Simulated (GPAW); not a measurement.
# A GW run on Cl (Cmce) in GPAW, with inputs changed

Aim: change inputs of a GW run on Cl (Cmce) and see what moves.

Main program and level: GPAW 26.7.0; PBE and many-body steps on it, plane waves.

### Step 1. Set-up

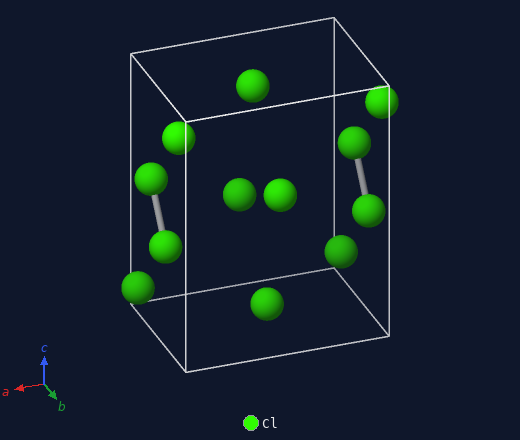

Start, viewed from a free direction; chlorine green. This picture shows the conventional cell, with its axes. Bonds to atoms that aren't drawn are left out. Some periodic images of atoms are drawn too.

Coordinates:

```cif
data_structure
_symmetry_space_group_name_H-M 'Cmce'
_symmetry_Int_Tables_number 64
_cell_length_a 6.2900
_cell_length_b 4.5000
_cell_length_c 8.2100
_cell_angle_alpha 90.000
_cell_angle_beta 90.000
_cell_angle_gamma 90.000
_cell_volume 232.38
loop_
_atom_site_label
_atom_site_type_symbol
_atom_site_symmetry_multiplicity
_atom_site_Wyckoff_symbol
_atom_site_fract_x
_atom_site_fract_y
_atom_site_fract_z
_atom_site_occupancy
Cl1 Cl 8 f 0.50000 0.63000 0.10000 1
```

The cell and positions come from the Crystallography Open Database and are kept as given unless a step says otherwise.

### Step 2. Base

This step: GPAW 26.7.0; G0W0 on PBE, plane waves, PAW.

Now the one-shot GW correction: screening in the RPA, then the self-energy of the levels asked for.

The input, run.py:

```python
import json
import numpy as np
from gpaw.mpi import world
from gpaw.response.g0w0 import G0W0

gw = G0W0('full.gpw',
    filename='gw',
    kpts=[0, 12],
    bands=(12, 16),
    ecut=24,
    nbands=31,
    integrate_gamma='WS',
    ppa=True)
gw.calculate()
res = {mode: {k: v for k, v in r.items() if k != 'sigma_eskwn'}
       for mode, r in gw.all_results.items()}

if world.rank == 0:
    with open('result.json', 'w') as f:
        json.dump(res, f, default=lambda x: x.tolist())
```

Launch:

```bash
$ mpirun -n 4 gpaw python run.py
```

Numbers of over 12 decimals in the logs are rounded to 6 here.

What it wrote:

```text
Using integrator: PointIntegrator
FrequencyGridDescriptor(from 0.000+0.000j to 0.000+27.211j eV, 2 points)
Nonperiodic BCs:  [False False False]
Using integrator: PointIntegrator
FrequencyGridDescriptor(from 0.000+0.000j to 0.000+27.211j eV, 2 points)
Nonperiodic BCs:  [False False False]
  ___  _ _ _
 |   || | | |
 | | || | | |
 |__ ||_____|
 |___|

BZ k-points: Symmetries present (total): 4

  [... matrices ...]
32 k-points: 4 x 4 x 2 Monkhorst-Pack grid + [1/8,1/8,1/4]
14 k-points in the irreducible part of the Brillouin zone
       k-points in crystal coordinates                weights
   0:     0.00000000    0.00000000    0.00000000          1/32
   1:     0.00000000    0.00000000    0.50000000          1/32
   2:     0.25000000   -0.25000000    0.00000000          2/32
   3:     0.25000000   -0.25000000    0.50000000          2/32
   4:     0.25000000    0.00000000    0.00000000          4/32
   5:     0.25000000    0.00000000    0.50000000          4/32
   6:     0.25000000    0.25000000    0.00000000          2/32
   7:     0.25000000    0.25000000    0.50000000          2/32
   8:     0.50000000    0.00000000    0.00000000          2/32
   9:     0.50000000    0.00000000    0.50000000          2/32
          ...
  13:     0.50000000    0.50000000    0.50000000          1/32

Distributing spins, k-points and bands (1 x 2 x 4) over 4 processes
Number of blocks: 1

Quasi particle states:
k-points (IBZ indices): [0, 12]
Band range: (12, 16)
  [... matrices ...]
Computational parameters:
Plane wave cut-off: 24 eV
Number of bands: 31
Coulomb cutoff: None
Broadening: 0.1 eV

fxc modes: GW
Kernel: RPA
Using Godby-Needs plasmon-pole approximation:
  Fitting energy: i*E0, E0 = 1.000 Hartree
Summing all q:

Calculating screened Coulomb potential
No Coulomb truncation
FrequencyGridDescriptor(from 0.000+0.000j to 0.000+27.211j eV, 2 points)
Removing empty qpoint cache files...

Calculating chi0 body with:
    Ground state adapter containing:
    Number of spins: 1
    Number of kpoints: 32
    Number of irreducible kpoints: 14
    Number of completely occupied states: 14
    Number of partially occupied states: 14
    Occupied states memory: 3.5888671875 M / cpu

    Linear response parametrization:
    q_c: [0.0, 0.0, 0.0]
    Number of frequency points: 2
    Planewave cutoff: 24.0
    Number of bands: 31
    Number of planewaves: 33
    Broadening (eta): 1e-06
    comm.size: 4
    kncomm.size: 4
    blockcomm.size: 1

    Memory estimate of potentially large arrays:
        chi0_wGG: 0.033234 M / cpu
Integrating chi0 body.

Symmetries of q_c:
    Direct symmetries (Uq -> q): 4
    Indirect symmetries (TUq -> q): 0
In total 4 allowed symmetries.

  [... matrices ...]
14 groups of equivalent kpoints. 56.25% reduction.

Integral kind: response function
Integrating chi0 head and wings.

Symmetries of q_c:
    Direct symmetries (Uq -> q): 4
    Indirect symmetries (TUq -> q): 0
In total 4 allowed symmetries.

  [... matrices ...]
14 groups of equivalent kpoints. 56.25% reduction.

Integral kind: response function wings

Calculating chi0 body with:
    Ground state adapter containing:
    Number of spins: 1
    Number of kpoints: 32
    Number of irreducible kpoints: 14
    Number of completely occupied states: 14
    Number of partially occupied states: 14
    Occupied states memory: 3.5888671875 M / cpu

    Linear response parametrization:
[... the further q-points ...]

Results:
f:      Occupation numbers
eps:     KS-eigenvalues [eV]
vxc:     KS vxc [eV]
exx:     Exact exchange [eV]
sigma:   Self-energies [eV]
dsigma:  Self-energy derivatives
Z:       Renormalization factors
qp:      QP-energies [eV]

k-point 0 (0): (0.000, 0.000, 0.000)                GW
band       f     eps     vxc     exx   sigma  dsigma       Z      qp
                                                                   GW
  12   1.000  -0.359 -17.020 -21.485   3.258  -0.222   0.819  -1.347
  13   1.000  -0.269 -17.277 -21.700   3.283  -0.222   0.818  -1.202
  14   0.000   2.278 -16.854 -11.617  -2.046  -0.204   0.831   4.928
  15   0.000   2.843 -17.627 -11.930  -2.086  -0.208   0.828   5.833

k-point 1 (12): (0.500, 0.500, 0.000)                GW
band       f     eps     vxc     exx   sigma  dsigma       Z      qp
                                                                   GW
  12   1.000  -0.573 -16.760 -21.137   3.188  -0.225   0.817  -1.545
  13   1.000  -0.213 -17.243 -21.644   3.242  -0.221   0.819  -1.163
  14   0.000   2.355 -16.961 -11.598  -2.049  -0.206   0.829   5.103
  15   0.000   2.547 -17.080 -11.630  -2.018  -0.207   0.828   5.390
```

The job ended after 11 s (4 MPI ranks of Arm Neoverse V1, shared host; peak memory 0.82 GiB; 45 s of CPU time).

This step gave:

```
G0W0 gap on the points computed              : 6.091 eV
least direct G0W0 gap on the computed points : 6.130 eV
Z at the valence top                         : 0.8193
Z at the conduction bottom                   : 0.8308
starting gap on the mesh                     : 2.490 eV
k of the valence top                         : 0.5, 0.5, 0
k of the conduction bottom                   : 0, 0, 0
```

The gap on the mesh goes from 2.49 eV to 6.09 eV, a correction of +3.60 eV.

### Step 3. Treatment of q = 0

Edit run.py of step 2 so:

```diff
@@ -9,5 +9,5 @@
     bands=(12, 16),
-    ecut=24,
-    nbands=31,
-    integrate_gamma='WS',
+    ecut=32,
+    nbands=47,
+    integrate_gamma='reciprocal',
     ppa=True)
```

Launch:

```bash
$ mpirun -n 4 gpaw python run.py
```

What it wrote:

```text
Using integrator: PointIntegrator
FrequencyGridDescriptor(from 0.000+0.000j to 0.000+27.211j eV, 2 points)
Nonperiodic BCs:  [False False False]
Using integrator: PointIntegrator
FrequencyGridDescriptor(from 0.000+0.000j to 0.000+27.211j eV, 2 points)
Nonperiodic BCs:  [False False False]
  ___  _ _ _
 |   || | | |
 | | || | | |
 |__ ||_____|
 |___|

BZ k-points: Symmetries present (total): 4

  [... matrices ...]
32 k-points: 4 x 4 x 2 Monkhorst-Pack grid + [1/8,1/8,1/4]
14 k-points in the irreducible part of the Brillouin zone
       k-points in crystal coordinates                weights
   0:     0.00000000    0.00000000    0.00000000          1/32
   1:     0.00000000    0.00000000    0.50000000          1/32
   2:     0.25000000   -0.25000000    0.00000000          2/32
[...]
9:     0.50000000    0.00000000    0.50000000          2/32
          ...
  13:     0.50000000    0.50000000    0.50000000          1/32

Distributing spins, k-points and bands (1 x 2 x 4) over 4 processes
Number of blocks: 1

Quasi particle states:
k-points (IBZ indices): [0, 12]
Band range: (12, 16)
  [... matrices ...]
Computational parameters:
Plane wave cut-off: 32 eV
Number of bands: 47
Coulomb cutoff: None
Broadening: 0.1 eV

fxc modes: GW
Kernel: RPA
Using Godby-Needs plasmon-pole approximation:
  Fitting energy: i*E0, E0 = 1.000 Hartree
Summing all q:

Calculating screened Coulomb potential
No Coulomb truncation
FrequencyGridDescriptor(from 0.000+0.000j to 0.000+27.211j eV, 2 points)
Removing empty qpoint cache files...

Calculating chi0 body with:
    Ground state adapter containing:
    Number of spins: 1
    Number of kpoints: 32
    Number of irreducible kpoints: 14
    Number of completely occupied states: 14
    Number of partially occupied states: 14
[...]
Number of frequency points: 2
    Planewave cutoff: 32.0
    Number of bands: 47
    Number of planewaves: 51
    Broadening (eta): 1e-06
    comm.size: 4
    kncomm.size: 4
    blockcomm.size: 1

    Memory estimate of potentially large arrays:
        chi0_wGG: 0.079376 M / cpu
Integrating chi0 body.

Symmetries of q_c:
    Direct symmetries (Uq -> q): 4
    Indirect symmetries (TUq -> q): 0
In total 4 allowed symmetries.

  [... matrices ...]
14 groups of equivalent kpoints. 56.25% reduction.

Integral kind: response function
Integrating chi0 head and wings.

Symmetries of q_c:
    Direct symmetries (Uq -> q): 4
    Indirect symmetries (TUq -> q): 0
In total 4 allowed symmetries.

  [... matrices ...]
14 groups of equivalent kpoints. 56.25% reduction.

Integral kind: response function wings

Calculating chi0 body with:
    Ground state adapter containing:
    Number of spins: 1
    Number of kpoints: 32
    Number of irreducible kpoints: 14
    Number of completely occupied states: 14
    Number of partially occupied states: 14
    Occupied states memory: 3.5888671875 M / cpu

    Linear response parametrization:
[... the further q-points ...]

Results:
f:      Occupation numbers
eps:     KS-eigenvalues [eV]
vxc:     KS vxc [eV]
exx:     Exact exchange [eV]
sigma:   Self-energies [eV]
dsigma:  Self-energy derivatives
Z:       Renormalization factors
qp:      QP-energies [eV]

k-point 0 (0): (0.000, 0.000, 0.000)                GW
band       f     eps     vxc     exx   sigma  dsigma       Z      qp
                                                                   GW
  12   1.000  -0.359 -17.020 -21.485   3.097  -0.225   0.817  -1.476
  13   1.000  -0.269 -17.277 -21.700   3.114  -0.225   0.816  -1.338
  14   0.000   2.278 -16.854 -11.617  -2.407  -0.210   0.826   4.616
[...]
k-point 1 (12): (0.500, 0.500, 0.000)                GW
band       f     eps     vxc     exx   sigma  dsigma       Z      qp
                                                                   GW
[...]
14   0.000   2.355 -16.961 -11.598  -2.418  -0.213   0.824   4.783
  15   0.000   2.547 -17.080 -11.630  -2.395  -0.217   0.822   5.056
```

Wall time 15 s (4 MPI ranks); peak memory 1.1 GiB; 60 s of CPU time.

Numbers from this step:

| Item | Value |
| --- | --- |
| G0W0 gap on the points computed | 5.906 eV |
| least direct G0W0 gap on the computed points | 5.954 eV |
| Z at the valence top | 0.8180 |
| Z at the conduction bottom | 0.8264 |
| starting gap on the mesh | 2.490 eV |
| k of the valence top | 0.5, 0.5, 0 |
| k of the conduction bottom | 0, 0, 0 |

Against G0W0 in GPAW (4×4×2 mesh, 31 bands, screening to 24 eV, Godby-Needs plasmon pole), the gap moves by −0.185 eV.

### Step 4. No empty band in the sums

Edit run.py of step 3 so:

```diff
@@ -10,4 +10,4 @@
     ecut=32,
-    nbands=47,
-    integrate_gamma='reciprocal',
+    nbands=14,
+    integrate_gamma='WS',
     ppa=True)
```

Launch:

```bash
$ mpirun -n 4 gpaw python run.py
```

What it wrote:

```text
Using integrator: PointIntegrator
FrequencyGridDescriptor(from 0.000+0.000j to 0.000+27.211j eV, 2 points)
Nonperiodic BCs:  [False False False]
Using integrator: PointIntegrator
FrequencyGridDescriptor(from 0.000+0.000j to 0.000+27.211j eV, 2 points)
Nonperiodic BCs:  [False False False]
  ___  _ _ _
 |   || | | |
 | | || | | |
 |__ ||_____|
 |___|

BZ k-points: Symmetries present (total): 4

  [... matrices ...]
32 k-points: 4 x 4 x 2 Monkhorst-Pack grid + [1/8,1/8,1/4]
14 k-points in the irreducible part of the Brillouin zone
       k-points in crystal coordinates                weights
   0:     0.00000000    0.00000000    0.00000000          1/32
   1:     0.00000000    0.00000000    0.50000000          1/32
   2:     0.25000000   -0.25000000    0.00000000          2/32
[...]
9:     0.50000000    0.00000000    0.50000000          2/32
          ...
  13:     0.50000000    0.50000000    0.50000000          1/32

Distributing spins, k-points and bands (1 x 2 x 4) over 4 processes
Number of blocks: 1

Quasi particle states:
k-points (IBZ indices): [0, 12]
Band range: (12, 16)
  [... matrices ...]
Computational parameters:
Plane wave cut-off: 32 eV
Number of bands: 14
Coulomb cutoff: None
Broadening: 0.1 eV

fxc modes: GW
Kernel: RPA
Using Godby-Needs plasmon-pole approximation:
  Fitting energy: i*E0, E0 = 1.000 Hartree
Summing all q:

Calculating screened Coulomb potential
No Coulomb truncation
FrequencyGridDescriptor(from 0.000+0.000j to 0.000+27.211j eV, 2 points)
Removing empty qpoint cache files...

Calculating chi0 body with:
    Ground state adapter containing:
    Number of spins: 1
    Number of kpoints: 32
    Number of irreducible kpoints: 14
    Number of completely occupied states: 14
    Number of partially occupied states: 14
[...]
Number of frequency points: 2
    Planewave cutoff: 32.0
    Number of bands: 14
    Number of planewaves: 51
    Broadening (eta): 1e-06
    comm.size: 4
    kncomm.size: 4
    blockcomm.size: 1

    Memory estimate of potentially large arrays:
        chi0_wGG: 0.079376 M / cpu
Integrating chi0 body.

Symmetries of q_c:
    Direct symmetries (Uq -> q): 4
    Indirect symmetries (TUq -> q): 0
In total 4 allowed symmetries.

  [... matrices ...]
14 groups of equivalent kpoints. 56.25% reduction.

Integral kind: response function
Integrating chi0 head and wings.

Symmetries of q_c:
    Direct symmetries (Uq -> q): 4
    Indirect symmetries (TUq -> q): 0
In total 4 allowed symmetries.

  [... matrices ...]
14 groups of equivalent kpoints. 56.25% reduction.

Integral kind: response function wings

Calculating chi0 body with:
    Ground state adapter containing:
    Number of spins: 1
    Number of kpoints: 32
    Number of irreducible kpoints: 14
    Number of completely occupied states: 14
    Number of partially occupied states: 14
    Occupied states memory: 3.5888671875 M / cpu

    Linear response parametrization:
[... the further q-points ...]

Results:
f:      Occupation numbers
eps:     KS-eigenvalues [eV]
vxc:     KS vxc [eV]
exx:     Exact exchange [eV]
sigma:   Self-energies [eV]
dsigma:  Self-energy derivatives
Z:       Renormalization factors
qp:      QP-energies [eV]

k-point 0 (0): (0.000, 0.000, 0.000)                GW
band       f     eps     vxc     exx   sigma  dsigma       Z      qp
                                                                   GW
  12   1.000  -0.359 -17.020 -21.485     nan     nan     nan     nan
  13   1.000  -0.269 -17.277 -21.700     nan     nan     nan     nan
  14   0.000   2.278 -16.854 -11.617     nan     nan     nan     nan
[...]
k-point 1 (12): (0.500, 0.500, 0.000)                GW
band       f     eps     vxc     exx   sigma  dsigma       Z      qp
                                                                   GW
[...]
14   0.000   2.355 -16.961 -11.598     nan     nan     nan     nan
  15   0.000   2.547 -17.080 -11.630     nan     nan     nan     nan
```

Run time: 6.5 s. Hardware: 4 MPI ranks; peak memory 1.1 GiB.

The run ended normally, though the input holds a fault or crude settings.

The fault put into this input: no empty band in the sums.

### Step 5. The runs together

Times are wall times on 4 MPI ranks of Arm Neoverse V1, shared host, good to a factor of about two.

```tsv
run	mesh	bands	screening cutoff (eV)	DFT gap (eV)	gap on the mesh (eV)	direct (eV)	time
base	4×4×2	31	24	2.490	6.091	6.130	11 s
treatment of q = 0	4×4×2	47	32	2.490	5.906	5.954	15 s
```

### Step 6. What came out

```yaml
base: 6.091 eV
treatment_of_q_0: 5.906 eV
known_limits: not at the basis limit; coarse k mesh
```

What this shows: Treatment of q = 0: −0.185 eV against base (keys changed: ecut_chi, nbands and integrate_gamma; the shift is their joint effect). Bands and cutoff are finite, so the gap is not at the basis limit. The miss can reach some tenths of an eV and take either sign; the mesh is an error of its own. These stock PAW sets were not made for GW. In the G0W0 runs levels were corrected at 2 k points alone, so a gap called «on the mesh» is the least over those, and an edge elsewhere would be missed. The 4×4×2 mesh is coarse for this cell, which bears on the long-range parts of exchange and screening.

[Paths, hosts, dates, memory and timing lines, banners, echoed tables and standing remarks are left out of the program output.]

[Logs are printed without paths, hosts, clocks, repeated set-up lines and the standing remarks that a program may print on its own settings, such as how far it seeks lower states.]

[Runs of the session that timed out or met a known fault of the program may be left out.]

[Hosts, paths, dates, database ids (printed as entryN), source tags and the programs' standing remarks are cut or masked in the printed files.]
